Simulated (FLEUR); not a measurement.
**SnSe: 5 runs along one coordinate**

System: SnSe (Fm-3m, 2 atoms in the cell).
Method: Kohn-Sham DFT of a periodic cell, PBE, all-electron, no spin polarisation (FLEUR MaX-R8.1 (patched build s14)).

The 5 runs differ only in the geometry, by an even scaling of the cell at fixed fractional positions. The structure derives from an entry of the Crystallography Open Database.

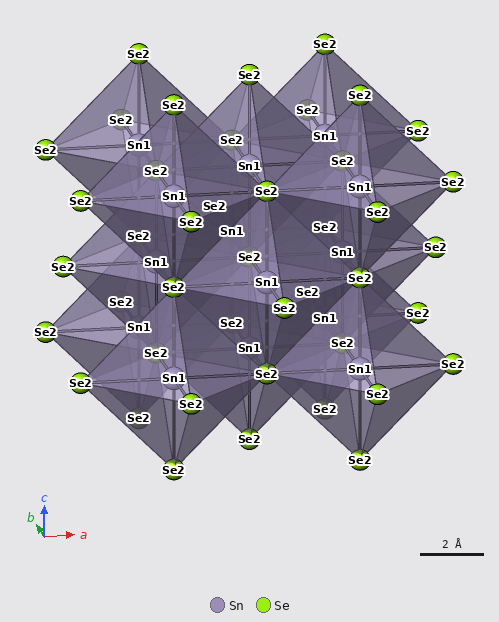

Figure 1. The structure of run 3 (polyhedral view of the cell 4 times as large as that of the calculation, set on its symmetry axes, seen slightly off an axis; polyhedra are completed across the faces of the cell; atoms are numbered from 1 in the order of the input).

**Input of run 3**
```
<?xml version="1.0" encoding="UTF-8" standalone="no"?>
<fleurInput fleurInputVersion="0.39">
   <comment>
      SnSe                                                                                                
   </comment>
   <calculationSetup>
      <cutoffs Kmax="3.5" Gmax="17.5" GmaxXC="17.5" numbands="0"/>
      <scfLoop itmax="60" minDistance="0.00001" maxIterBroyd="15" imix="Anderson" alpha="0.05" precondParam="0.0" spinf="2.0"/>
      <coreElectrons ctail="T" frcor="F" kcrel="0" coretail_lmax="0"/>
      <xcFunctional name="pbe" relativisticCorrections="F"/>
      <magnetism jspins="1"/>
      <soc l_soc="F" theta="0.0" phi="0.0" spav="F"/>
      <expertModes spex="0" secvar="F"/>
      <geometryOptimization l_f="F" forcealpha="1.0" forcemix="BFGS" epsdisp="0.00001" epsforce="0.00001"/>
      <ldaU l_linMix="F" mixParam="0.05" spinf="1.0"/>
   </calculationSetup>
   <cell>
      <bzIntegration valenceElectrons="38.0" mode="hist" fermiSmearingEnergy="0.00183747">
         <kPointListSelection listName="default-1"/>
         <!-- k-points included here -->
         <xi:include xmlns:xi="http://www.w3.org/2001/XInclude" href="kpts.xml"> </xi:include>
      </bzIntegration>
      <!-- symmetry operations included here -->
      <xi:include xmlns:xi="http://www.w3.org/2001/XInclude" href="sym.xml"> </xi:include>
      <bulkLattice scale="1.0000000000">
         <bravaisMatrix>
            <row-1>    0.0000000000000000     5.6880756350459993     5.6880756350459993</row-1>
            <row-2>    5.6880756350459993     0.0000000000000000     5.6880756350459993</row-2>
            <row-3>    5.6880756350459993     5.6880756350459993     0.0000000000000000</row-3>
         </bravaisMatrix>
      </bulkLattice>
   </cell>
   <atomSpecies>
      <species name="Tin (Sn)" element="Sn" atomicNumber="50">
         <mtSphere radius="2.63" gridPoints="879" logIncrement="0.015"/>
         <atomicCutoffs lmax="9" lnonsphr="7"/>
         <electronConfig flipSpins="F">
            <coreConfig>(1s1/2) (2s1/2) (2p1/2) (2p3/2) (3s1/2) (3p1/2) (3p3/2) (3d3/2) (3d5/2)</coreConfig>
            <valenceConfig>(4s1/2) (4p1/2) (4p3/2) (5s1/2) (4d3/2) (4d5/2) (5p1/2) (5p3/2)</valenceConfig>
            <stateOccupation state="(5p1/2)" spinUp="0.333333" spinDown="0.333333"/>
            <stateOccupation state="(5p3/2)" spinUp="0.666667" spinDown="0.666667"/>
         </electronConfig>
         <energyParameters s="5" p="5" d="4" f="4"/>
         <lo type="SCLO" l="0" n="4" eDeriv="0"/>
         <lo type="SCLO" l="1" n="4" eDeriv="0"/>
         <lo type="SCLO" l="1" n="4" eDeriv="1"/>
         <lo type="SCLO" l="2" n="4" eDeriv="2"/>
         <lo type="SCLO" l="3" n="4" eDeriv="2"/>
      </species>
      <species name="Selenium (Se)" element="Se" atomicNumber="34">
         <mtSphere radius="2.48" gridPoints="847" logIncrement="0.015"/>
         <atomicCutoffs lmax="9" lnonsphr="7"/>
         <electronConfig flipSpins="F">
            <coreConfig>(1s1/2) (2s1/2) (2p1/2) (2p3/2) (3s1/2) (3p1/2) (3p3/2)</coreConfig>
            <valenceConfig>(3d3/2) (3d5/2) (4s1/2) (4p1/2) (4p3/2)</valenceConfig>
            <stateOccupation state="(4p1/2)" spinUp="0.666667" spinDown="0.666667"/>
            <stateOccupation state="(4p3/2)" spinUp="1.333333" spinDown="1.333333"/>
         </electronConfig>
         <energyParameters s="4" p="4" d="4" f="4"/>
         <lo type="SCLO" l="2" n="3" eDeriv="0"/>
         <lo type="SCLO" l="0" n="4" eDeriv="2"/>
         <lo type="SCLO" l="1" n="4" eDeriv="2"/>
         <lo type="SCLO" l="3" n="4" eDeriv="2"/>
      </species>
   </atomSpecies>
   <atomGroups>
      <atomGroup species="Tin (Sn)">
         <relPos label="                   1">.0000000000 .0000000000 .0000000000</relPos>
         <force calculate="T" relaxXYZ="TTT"/>
      </atomGroup>
      <atomGroup species="Selenium (Se)">
         <relPos label="                   2">1.000/2.000 1.000/2.000 1.000/2.000</relPos>
         <force calculate="T" relaxXYZ="TTT"/>
      </atomGroup>
   </atomGroups>
   <output dos="F" band="F" slice="F">
      <checks vchk="F" cdinf="F"/>
      <bandDOS minEnergy="-.5*Htr" maxEnergy="0.5*Htr" sigma="0.015" storeEVData="T"/>
      <vacuumDOS vacdos="F" integ="F" star="F" nstars="0" locx1="0.0" locy1="0.0" locx2="0.0" locy2="0.0" nstm="0" tworkf="0.0"/>
      <unfoldingBand unfoldBand="F" supercellX="1" supercellY="1" supercellZ="1"/>
      <plotting iplot="0" polar="F">
         <plot TwoD="T" vec1="  1.0  0.0  0.0" vec2="  0.0  1.0  0.0" vec3="  0.0  0.0  1.0" zero="  0.0  0.0  0.0" file="plot"/>
      </plotting>
      <chargeDensitySlicing numkpt="0" minEigenval="0.0" maxEigenval="0.0" nnne="0" pallst="F"/>
      <specialOutput eonly="F"/>
      <magneticCircularDichroism mcd="F" energyLo="-10.0" energyUp="0.0"/>
   </output>
  <!-- We include the file relax.xml here to enable relaxations (see documentation) -->
  <xi:include xmlns:xi="http://www.w3.org/2001/XInclude" href="relax.xml"> <xi:fallback/> </xi:include>
</fleurInput>
```

Command:
```bash
inpgen -f crystal.txt -profile veryFastHighL; fleur
```

Run 4 has the same physical settings and fractional positions; its lattice vectors (Å) are:
```
   0.000000    3.049610    3.049610
   3.049610    0.000000    3.049610
   3.049610    3.049610    0.000000
```

**Results, with one run withheld**

| run | volume per atom (Å³) | free energy per atom, from the lowest run given (meV) | gap on the mesh (eV) |
| --- | --- | --- | --- |
| 1 | 25.635 | 27.28 | 0.76 |
| 2 | 26.180 | 13.74 | 0.73 |
| 3 | 27.271 | 0.00 | 0.59 |
| 4 | 28.362 | ? | ? |
| 5 | 28.907 | 5.07 | 0.34 |

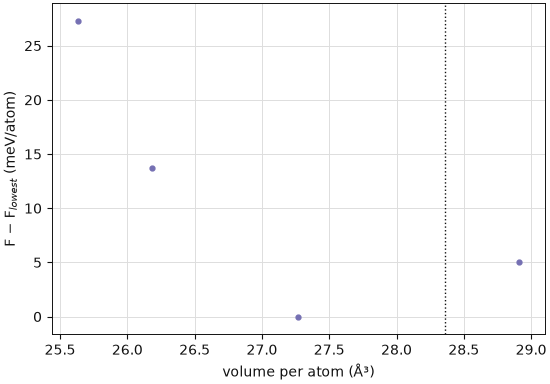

Figure 2. Free energy per atom of the runs given; the dotted line marks run 4.

Estimate the energy of run 4 from the others.

A quadratic polynomial in V^(−2/3) (the Birch–Murnaghan form), fitted to the 4 runs given, misses them by at most 0.14 meV per atom. With x = V^(−2/3) − 0.11125 Å⁻², it reads F = 2.4087 + 3549.1 x + 8.0232e+05 x² (meV per atom). At run 4 it gives 0.32 meV per atom, and the run itself gives 0.44. The fit has its minimum at 27.774 Å³ per atom, where V d²F/dV² gives 48.9 GPa: the bulk modulus at this level, since symmetry fixes the shape and the positions. The gap on the mesh goes, without turning, from 0.76 eV in run 1 to 0.34 eV in run 5; run 4 has 0.42 eV. These are gaps of this functional on this mesh, which can miss the band edges; they aren't the measured gap.

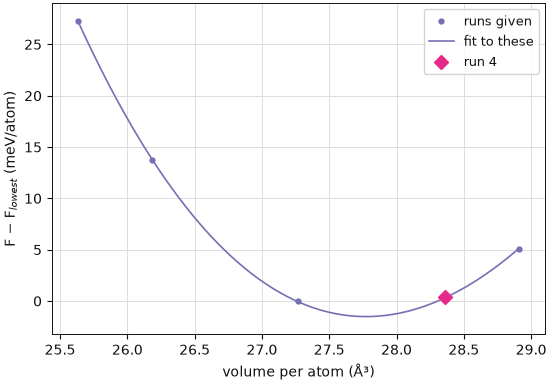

Figure 3. The fit and the withheld run.

**Output (run 4)**
```
Welcome to FLEUR        (www.flapw.de)
      MaX-Release 8.1          (www.max-centre.eu)

 ========== k-point set info ==========
 Selected k-point list: default-1
 k-point list type: mesh
 8 x 8 x 8
 Number of k points: 29

 ------------Calculation Setup---------------------------
 Number of OMP-threads    :            1
 Number of basis functions:          360
 Approximate size of matrices (H+S) per k-point:         0.002 GB
 --------------------------------------------------------

 Iteration:     1   Distance:       4.90426541 me/bohr^3

 Iteration:     2   Distance:       4.41493927 me/bohr^3

 Iteration:     3   Distance:       2.29565735 me/bohr^3

 Iteration:     4   Distance:       1.11397494 me/bohr^3

 Iteration:     5   Distance:       0.72377741 me/bohr^3

 Iteration:     6   Distance:       0.09475300 me/bohr^3

 Iteration:     7   Distance:       0.09053693 me/bohr^3

 Iteration:     8   Distance:       0.02535375 me/bohr^3

 Iteration:     9   Distance:       0.00496942 me/bohr^3

 Iteration:    10   Distance:       0.00640380 me/bohr^3

 Iteration:    11   Distance:       0.00063177 me/bohr^3

 Iteration:    12   Distance:       0.00031040 me/bohr^3

 Iteration:    13   Distance:       0.00004392 me/bohr^3

 Iteration:    14   Distance:       0.00000799 me/bohr^3

 ********************************************************************
 Run finished successfully
 Stop message:
   all done
 ********************************************************************
```

Cost: 5 timed runs behind this (PBE equation of state; inputs of 2 atoms) took 15 to 19 s of wall time each (median 18 s), on one thread of Intel Xeon 6975P-C (Granite Rapids). The hosts were shared with other jobs.
